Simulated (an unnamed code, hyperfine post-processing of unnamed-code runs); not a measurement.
# Reading the 7Li spectrum of LiFeSi2O6

Calculated values: DFT, PBEsol+U, plane-wave PAW, default files (PAW set soft_2), collinear spin, scalar-relativistic (unnamed code), contact and point-dipole shifts scaled to 320 K with Θ = 0 K (a pure Curie law); spin-only moments, above the ordering temperature.

```
Fe Si O Li
1.0
     3.72367   -3.67745    0.00000
     3.72367    3.67745    0.00000
    -3.57838    0.00000   10.01686
Fe Si O Li
2 4 12 2
Direct
  0.74997 0.03589 0.99287
  0.03589 0.74997 0.49287
  0.99549 0.34267 0.67032
  0.58351 0.45553 0.83668
  0.45553 0.58351 0.33668
  0.34267 0.99549 0.17032
  0.75094 0.27467 0.73465
  0.94843 0.62336 0.62959
  0.98806 0.10371 0.54208
  0.27517 0.35335 0.78075
  0.35335 0.27517 0.28075
  0.38994 0.69345 0.48249
  0.27467 0.75094 0.23465
  0.10371 0.98806 0.04208
  0.62001 0.76417 0.83616
  0.69345 0.38994 0.98249
  0.76417 0.62001 0.33616
  0.62336 0.94843 0.12959
  0.84241 0.65173 0.16445
  0.65173 0.84241 0.66445
```

7Li MAS at 7.05 T (116.7 MHz), 30 kHz, 320 K; contact and dipolar shift alone, no orbital or quadrupolar part; lines under 1.5 % of the strongest are left out. Lines of the NMR spectrum (strongest = 100):

| position (ppm) | intensity |
| --- | --- |
| -1649.1 | 4.1 |
| -1392.0 | 12 |
| -1134.8 | 26 |
| -877.7 | 46 |
| -620.5 | 50 |
| -363.4 | 49 |
| -106.2 | 34 |
| 150.9 | 62 |
| 408.1 | 70 |
| 665.2 | 88 |
| 922.4 | 100 |
| 1179.5 | 87 |
| 1436.6 | 58 |
| 1693.8 | 27 |
| 1950.9 | 8.6 |
| 2208.1 | 2.4 |

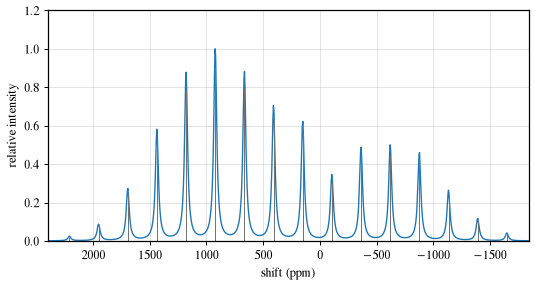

The NMR spectrum, broadened with Lorentzians of width 32 ppm; bars mark the lines.

Q: Find the isotropic shifts among the lines and assign them to the Li sites.

Sidebands are spaced by 257 ppm (the spinning rate over the resonance of 116.7 MHz). An isotropic line need not be the tallest: it is the area-weighted centre of its own family of sidebands, and the one that stays put when the rate is changed. Isotropic shifts: 408 ppm for atom 19 and the 1 atom equivalent to it (3 Fe through links of 101° (1) and 112 to 116° (2)), reduced anisotropy -1805 ppm.

The run (unnamed code, SCF and fields at the nuclei, PBEsol+U, spin-polarised, LiFeSi2O6, 20 atoms, k-mesh 4×4×2, cutoff 420 eV) took 35 s on 4 threads of Arm Neoverse V2, shared host.

[Logs are printed without paths, hosts, clocks, repeated set-up lines and the standing remarks that a program may print on its own settings, such as how far it seeks lower states.]

[Hosts, paths, dates, database ids (printed as entryN), source tags and the programs' standing remarks are cut or masked in the printed files.]
